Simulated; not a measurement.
# H_N in AlGaN2 (P3m1), charge +3, part 2 of 2

Aim: the structure, spin and electronic states of H_N in AlGaN2 (P3m1) with charge +3. The model is a cell of 72 host atoms with 1 N taken out and 1 H put in.

Plane-wave PAW DFT, PBEsol; relaxation and single points of a defect supercell at fixed charge in a uniform background.

So far: The starting structure; Relaxing the atoms, PBEsol.

### Step 3. Single point on the relaxed structure

Level of this step: plane-wave PAW DFT, PBEsol; single point of a charged defect supercell on the structure relaxed with PBEsol.

Defect states can disperse in a cell of this size, so the energy is taken again at a 2×2×2 shifted mesh, on the relaxed structure. This run also reports how far each state near the gap is spread, and the spin density at the nuclei.

The sampling is now a 2×2×2 shifted mesh.

Contents of qp3_M1.point/input.yaml:

```yaml
crystal:
  checkpoint: "../qp3_M1.relax.run"
  host: checkpoint
total_charge: 3
basis:
  ecutwfc: 420
  xc_grid: 2
hamiltonian:
  xc: pbesol
kpoints:
  mp_grid: { grid: [2, 2, 2], shift: [0.5, 0.5, 0.5] }
magnetization:
  spin_polarized: true
  initial_magnetization: 1
  spin_locking: { lock_magnetization: hard }
scf:
  occupations: { method: fermi_dirac, width: 0.01 }
  max_iter: 60
output:
  forces: true
  eigenvalues: true
  charged_corrections:
    epsilon: [5.11, 5.11, 5.28]
    static_epsilon: [9.11, 9.11, 10.27]
    defect_position: [0.555556, 0.444444, 0.55628]
  eigenstates: { localisation: true }
  populations: true
  efg: {}
  band_densities: [{ bands: [v1, v1] }, { bands: [c1, c1] }]
  write_density: true
  write_potential: true
  volumetric_format: npy
checkpoint:
  read: "../qp3_M1.relax.run"
  write: "../qp3_M1.point.run"
  compress: false
  write_wavefunctions: false
  write_every: 100000
```

On the command line:

```bash
> dft run input.yaml --threads 4 --pin off --max-ram 7536MiB --backend cpu --events-out ev --progress --plain --runs-dir out
```

Numbers of over 12 decimals in the logs are rounded to 6 here.

The program printed:

```text
[...]
crystal.checkpoint: the structure is that of <dir>, a `relax` run, at its step 7: its result, under pbesol at a charge of 3 e; 72 atoms read, 0 with a starting moment; crystal.structure_sha256 for this input is
[...]
Crystal: 72 atoms, lattice volume = 786.622 Å³
Basis set: ecut = 420 eV, 15335 PW (Γ), exchange–correlation on 128×128×144 points (8 copies of the dense FFT grid, shifted against one another)
Bands: 303, of which v1, the nominal top of the filled ones, is band 231 counted from 1 (230 counted from 0)
Symmetry: 1 space group operations
[...]
k-points: 4 of 8 (time reversal used)
[...]
Stability of the state it starts from, as read at its close in the collinear treatment: not read negative (Ritz values of 1 − χ₀K, real part plus size of imaginary part, from 1.1 to 1.5, by its mixing steps under no symmetry); [...]
Starting moments: Σ|m| = 1 μB on 72 of 72 sites; this step starts from the density that it was given
[...]
iter 1 solved again at ethr=1.16e-5 eV; its pass at ethr=3.10e-3 eV (dr2=5.35e-2 eV) is discarded
SCF iter   1: F=—  HF=-90179.187993 eV  |F-HF|=—  |Δ(HF+E_count)|=         —  Δρ=2.60e-3 (↑1.21e-3 ↓2.60e-3)  dr2=5.08e-2  dr2_m=1.55e-2  M=1.000 μB ∫|m|=1.096 μB  β_m=0.30  ethr=1.16e-5  ⟨swp⟩=7.2  Hψ=15124  notcnv=0
[...]
spin=Collinear: Kerker preconditioning applied to the charge; magnetization (m = ρ↑ − ρ↓) channel mixes plain (no charge-response kernel on spin).
SCF iter   2: F=—  HF=-90179.185556 eV  |F-HF|=—  |Δ(HF+E_count)|=   2.44e-3  Δρ=1.87e-3 (↑8.37e-4 ↓1.87e-3)  dr2=2.31e-2  dr2_m=8.66e-3  M=1.000 μB ∫|m|=1.095 μB  β_m=0.62  ethr=1.10e-5  ⟨swp⟩=2.2  Hψ=3000  notcnv=0
[...]
SCF iter  11: F=-90179.186247 eV  HF=-90179.186247 eV  |F-HF|=5.26e-8  |Δ(HF+E_count)|=   3.12e-8  Δρ=9.28e-7 (↑7.81e-7 ↓9.28e-7)  dr2=6.76e-8  dr2_m=4.01e-10  M=1.000 μB ∫|m|=1.094 μB  ethr=2.17e-11  ⟨swp⟩=9.1  Hψ=13018  notcnv=0
SCF 1 converged in 11 iterations: F = -90179.186247 eV  dr2 = 6.76e-8
[...]
SCF converged after 11 iterations
[...]
Magnetization: 1.0000 μB (231.0000 up, 230.0000 down)
Absolute magnetization: 1.0983 μB (∫|ρ↑−ρ↓|, with the PAW one-centre terms)
[...]
Per-site moments (μB) at R_I (Å): [(5.60798318134534e-5, 0.782187), (0.0022004, 0.796589), (0.014297, 0.780329), [... 69 left out ...]
Free energy (F): -90179.186247 eV
[...]
Internal energy: -90179.180283 eV  (E = F + TS)
E sigma→0 (E₀):  -90179.183265 eV
Entropy (-TS):   -0.005964 eV (-0.083 meV/atom)
Fermi energy:    8.116414 (↑ 9.829131, ↓ 8.078383) eV
[...]
--- Forces (eV/Å), atoms counted from 1 ---
  atom   1  Al    -0.03896396     0.00825459    -0.07446439
  atom   2  Ga     0.10166128    -0.02804692     0.02437137
  [... 28 atoms left out ...]
  atom  31  N     -0.02444304     0.02511559    -0.03316821
  [... 1 atom left out ...]
  atom  33  Al     0.02212946     0.02198620    -0.03632279
  [... 2 atoms left out ...]
  atom  36  N     -0.07130330     0.02600487    -0.01211632
  [... 1 atom left out ...]
  atom  38  Ga    -0.02126870    -0.00565787     0.02320754
  atom  39  H     -0.01224177     0.00893993    -0.00853299
  [... 17 atoms left out ...]
  atom  57  Al     0.03459393     0.00535613     0.03872049
  [... 2 atoms left out ...]
  atom  60  N     -0.05638240     0.00634233     0.00911980
  [... 2 atoms left out ...]
  atom  63  N     -0.05298221     0.01696431    -0.03394727
  [... 1 atom left out ...]
  atom  65  Al     0.00393569    -0.03323737    -0.02798210
  [... 2 atoms left out ...]
  atom  68  N     -0.07926361     0.04163534    -0.01272730
  [... 4 atoms left out ...]
  max |Σ_I F_I| component: 1.31e-4 eV/Å
--- PAW observables at the nuclei: V_zz in 10²¹ V/m², potentials from the cell's mean, atoms counted from 1 ---
  [... 60 lines on atoms farther from the defect left out ...]
  atom  31  N  V_zz =    +1.128514   η = 0.7782   by run symmetry: allowed
            electrostatic potential = -516.763872 V   contact ρ = 1403.089898 e/Å³   contact ρ_s (e/Å³): all electrons -0.002723, valence +0.005668
  [... 2 lines on atoms farther from the defect left out ...]
  atom  33  Al V_zz =    +7.392388   η = 0.0789   by run symmetry: allowed
[...]
atom  36  N  V_zz =    -1.163046   η = 0.5094   by run symmetry: allowed
[...]
atom  38  Ga V_zz =   +24.791662   η = 0.0067   by run symmetry: allowed
[...]
atom  39  H  V_zz =    -0.222129   η = 0.1818   by run symmetry: allowed
[...]
atom  57  Al V_zz =    +7.136806   η = 0.0643   by run symmetry: allowed
[...]
atom  60  N  V_zz =    -1.222922   η = 0.0417   by run symmetry: allowed
[...]
atom  63  N  V_zz =    +1.118926   η = 0.7756   by run symmetry: allowed
[...]
atom  65  Al V_zz =    +7.405805   η = 0.0766   by run symmetry: allowed
[...]
atom  68  N  V_zz =    -1.159151   η = 0.5269   by run symmetry: allowed
[...]
F Makov-Payne    = n/a  (the rows are of the electrons' constant alone; dft place-levels tells what screens the charge)
[...]
--- Band table (eV; the first three rows and the last of 8) ---
[...]
[... further k-points left out ...]
--- Löwdin populations: 72 sites ---
  site symbol       q [e]    m [muB]
     0     Al      1.8874    -0.0017
     1     Ga     12.2365    -0.0027
  [... 28 atoms left out ...]
    30      N      5.9086     0.0084
  [... 1 atom left out ...]
    32     Al      1.9007    -0.0006
  [... 2 atoms left out ...]
    35      N      5.7674     0.0374
  [... 1 atom left out ...]
    37     Ga     12.2360    -0.0010
    38      H      1.1692    -0.0001
  [... 17 atoms left out ...]
    56     Al      1.9070    -0.0009
  [... 2 atoms left out ...]
    59      N      5.7670     0.0400
  [... 2 atoms left out ...]
    62      N      5.9079     0.0088
  [... 1 atom left out ...]
    64     Al      1.9000    -0.0006
  [... 2 atoms left out ...]
    67      N      5.7678     0.0364
  [... 4 atoms left out ...]
  spilling = 0.003737 (of n_electrons = 461.000000)
--- Band densities, each state counted as filled ---
  window                                       electrons  max residual (eV)  cut levels
  bands: [v1, v1]                    1.000000 + 1.000000             8.3e-5           0
  bands: [c1, c1]                    1.000000 + 1.000000             5.4e-5           0
```

Run time: 3.2 min. Hardware: 4 threads of Arm Neoverse V2, shared host; peak memory 4.8 GiB.

Under PBEsol at a 2×2×2 shifted mesh the largest force component on this structure is 0.21 eV/Å, so it isn't at rest in these settings.

From eigenstates.tsv, first k-point; energies on the run's zero. The participation number counts the atoms that a state is spread over, of 72; bands count from 0.

| spin | band | energy (eV) | occupation | participation | largest share on | share |
| --- | --- | --- | --- | --- | --- | --- |
| down | 225 | 7.706 | 1.00 | 40.4 | N52 | 0.05 |
| down | 226 | 7.757 | 1.00 | 40.7 | N64 | 0.04 |
| down | 227 | 7.822 | 1.00 | 31.4 | N16 | 0.06 |
| down | 228 | 7.844 | 1.00 | 37.7 | N12 | 0.07 |
| down | 229 | 7.961 | 1.00 | 36.7 | N28 | 0.05 |
| down | 230 | 8.079 | 0.48 | 35.2 | N20 | 0.05 |
| down | 231 | 11.587 | 0.00 | 11.7 | H39 | 0.22 |
| down | 232 | 11.623 | 0.00 | 10.2 | H39 | 0.20 |
| down | 233 | 11.834 | 0.00 | 9.7 | H39 | 0.24 |
| down | 234 | 12.577 | 0.00 | 58.2 | Ga34 | 0.04 |
| down | 235 | 12.934 | 0.00 | 61.9 | Al65 | 0.03 |
| up | 225 | 7.663 | 1.00 | 41.0 | N52 | 0.05 |
| up | 226 | 7.713 | 1.00 | 41.6 | N64 | 0.04 |
| up | 227 | 7.775 | 1.00 | 30.4 | N8 | 0.06 |
| up | 228 | 7.806 | 1.00 | 37.9 | N12 | 0.06 |
| up | 229 | 7.922 | 1.00 | 36.8 | N28 | 0.05 |
| up | 230 | 8.031 | 1.00 | 36.6 | N20 | 0.05 |
| up | 231 | 11.579 | 0.00 | 12.0 | H39 | 0.21 |
| up | 232 | 11.615 | 0.00 | 10.5 | H39 | 0.20 |
| up | 233 | 11.829 | 0.00 | 9.7 | H39 | 0.24 |
| up | 234 | 12.557 | 0.00 | 58.4 | Ga34 | 0.04 |
| up | 235 | 12.924 | 0.00 | 61.5 | Al65 | 0.04 |

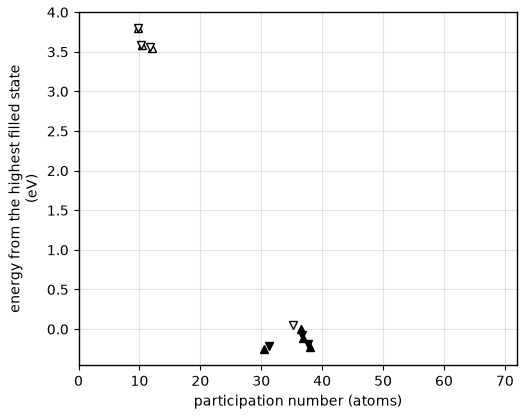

States next to the filling edge at the first k-point: energy against spread. Filled marks are occupied, open marks empty; triangles up and down are the spins.

Löwdin populations of the atoms near the centre, and their excess over far atoms of the same element, which can also hold differences between inequivalent host sites (the log counts sites from 0):

| atom | distance from the centre (Å) | electrons | excess |
| --- | --- | --- | --- |
| H39 | 0.08 | 1.169 | - |
| Al57 | 2.09 | 1.907 | 0.026 |
| Al65 | 2.11 | 1.900 | 0.019 |
| Al33 | 2.11 | 1.901 | 0.020 |
| Ga38 | 2.29 | 12.236 | 0.000 |
| N60 | 3.07 | 5.767 | -0.069 |
| N68 | 3.07 | 5.768 | -0.068 |
| N36 | 3.07 | 5.767 | -0.069 |

The largest moments in the atoms' spheres: N20 0.05, N44 0.05, N28 0.05, N12 0.04, N52 0.04, N4 0.04 μB.

Contact couplings A = (2/3) μ0 ge μB gN μN ρs / (2S h), for each element's most abundant magnetic isotope:

| atom | isotope | distance from the centre (Å) | contact spin density (e/Å³) | A (MHz) |
| --- | --- | --- | --- | --- |
| Ga18 | 69Ga | 6.29 | -0.236 | -37.7 |
| Ga50 | 69Ga | 6.28 | -0.229 | -36.5 |
| Ga10 | 69Ga | 4.48 | -0.204 | -32.6 |
| Ga42 | 69Ga | 4.47 | -0.201 | -32.0 |
| Ga58 | 69Ga | 4.45 | -0.199 | -31.6 |
| Ga26 | 69Ga | 4.46 | -0.195 | -31.1 |
| Ga66 | 69Ga | 4.46 | -0.189 | -30.1 |
| Ga2 | 69Ga | 4.47 | -0.189 | -30.1 |
| Ga22 | 69Ga | 5.78 | -0.175 | -27.8 |
| Ga54 | 69Ga | 5.78 | -0.164 | -26.2 |

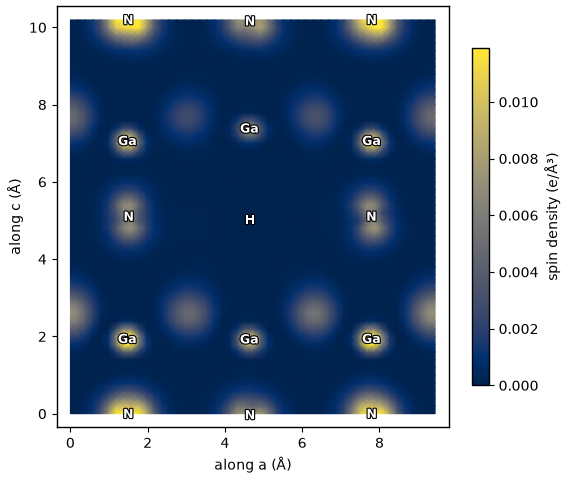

Spin density in the ac plane at fractional y = 0.444, through the centre, with atoms of Ga and N and H within 0.45 Å of it.

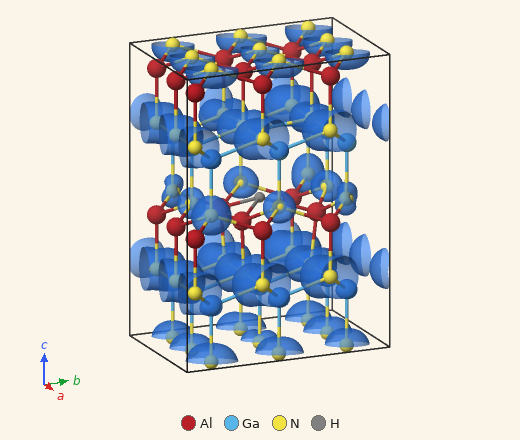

Surface of spin density = 0.0038 e/Å³, which holds about 70 % of the integral of its size.

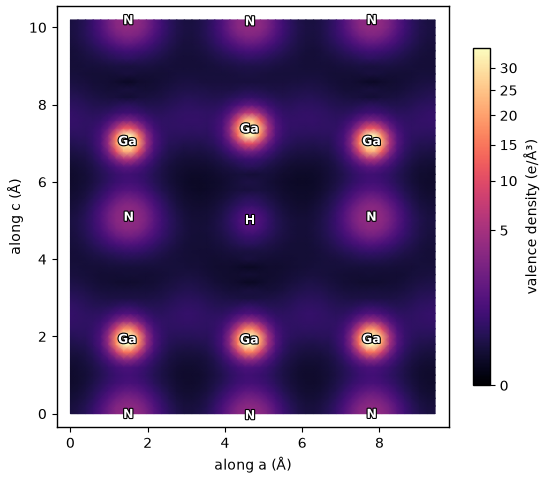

Valence density in the ac plane at fractional y = 0.444, through the centre, with atoms of Ga and N and H within 0.45 Å of it. It is the smooth field of the valence electrons, not physical close to the nuclei. The colour scale is stretched toward low values.

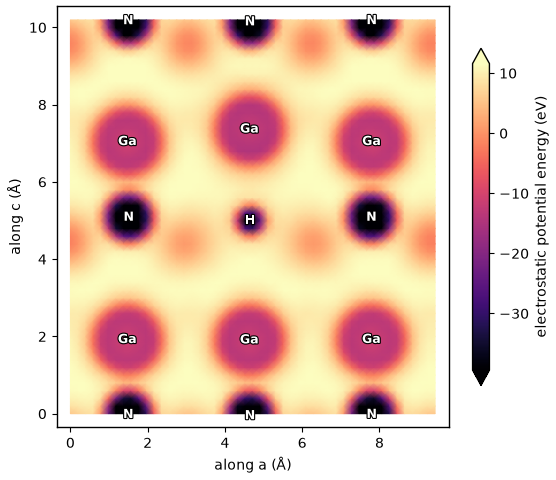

Electrostatic potential energy in the ac plane at fractional y = 0.444, through the centre, with atoms of Ga and N and H within 0.45 Å of it. With pseudopotentials it is smooth inside the atoms' cores, unlike the true potential.

From the caveats of place-levels on the PBEsol run of this state at a 2×2×2 shifted mesh, each cut to its opening words:

- charge +3 (1 μB): it parts from the run at its places by a charge that spreads by about 2.4 Å along one vector (1.4 Å or more is wide), by its potential at epsilon [5.11, 5.11, [...]
- charge +3 (1 μB): a band-filling correction moves a carrier to the host's band edge, which changes its energy by -0.970 eV
- charge +3 (1 μB): the host's ions (past the first shell or, of a walk that freed a part, those that it held) aren't shown at rest: they stand up to 0.039 Å off their sites, 0.29 [...]
- charge +3 (1 μB): its sublattices stand up to 0.0064 Å off the host's, which by the two runs' forces adds about +0.01 eV to its energy against the host's, and moves the band [...]
- charge +3 (1 μB): its displacements don't fall off away from the defect: farther atoms stand 0.018 Å off the host's places
- charge +3 (1 μB): its moments are held at its close (magnetization.spin_locking), by a field of 0.038 eV a Bohr magneton, and its energy and levels are of the state that this [...]

### Step 4. What came out

| Property | Result |
| --- | --- |
| charge | +3 |
| total moment | 1.00 μB, locked in the input |
| energy gained in the first finished relaxation of this state as set up | 3.19 eV, from the randomly displaced start |
| largest displacement from the ideal sites | 0.33 Å |
| neighbours of H39 | Al 2.06, Al 2.09, Al 2.09, Ga 2.37, N 3.00, N 3.01, N 3.01 Å |
| move of H39 off its site | 0.08 Å |
| states at the filling edge | filled in part |
| largest moment in an atom's sphere | 0.05 μB on N20; 2 others come within a tenth of that |

What this shows: At charge +3 the cell relaxes by 3.19 eV from its start (a figure that depends in part on that start) in its first finished relaxation; after the last one (PBEsol) atoms stand up to 0.33 Å from the ideal sites. place-levels (PBEsol) holds charge +3 at 1 μB, and puts (+3/+2) at 0.00 eV (with band filling) above the valence top, with a gap of 2.82 eV. The energy fell by 3.187 eV from the randomly displaced start; against the sites as typed, Ga38 ends farthest off, by 0.33 Å, once the mean shift is taken out. Against a neutral run at the same places, place-levels reads the difference in charge as wide (2.37 Å where it is widest against the cell, wide from 1.42 Å); the carrier so read can be that of either run. Under PBEsol at a 2×2×2 shifted mesh, some levels at the filling edge are filled in part, under a smearing of 0.01 eV. Under PBEsol at a 2×2×2 shifted mesh, the place-levels run that reads this state adds a band-filling term of -0.97 eV, which it does where it finds carriers beyond a band edge of the host. Under PBEsol the spin or a carrier reads as spread out; as far as it is, those hyperfine couplings shrink as the cell grows and aren't those of a centre alone. Keep in mind: PBEsol makes the gap too small and tends to spread out bound carriers; force components of up to 0.21 eV/Å remain in a run at the final settings.

[Logs are printed without paths, hosts, clocks, repeated set-up lines and the standing remarks that a program may print on its own settings, such as how far it seeks lower states.]

[Hosts, paths, dates, database ids (printed as entryN), source tags and the programs' standing remarks are cut or masked in the printed files.]

[A defect's name tells the site on which it was built; relaxed atoms can leave that site.]

[For some hosts the program warned that the k-mesh of the response run may be too coarse for force constants and the static dielectric constant; such warnings are not shown here.]
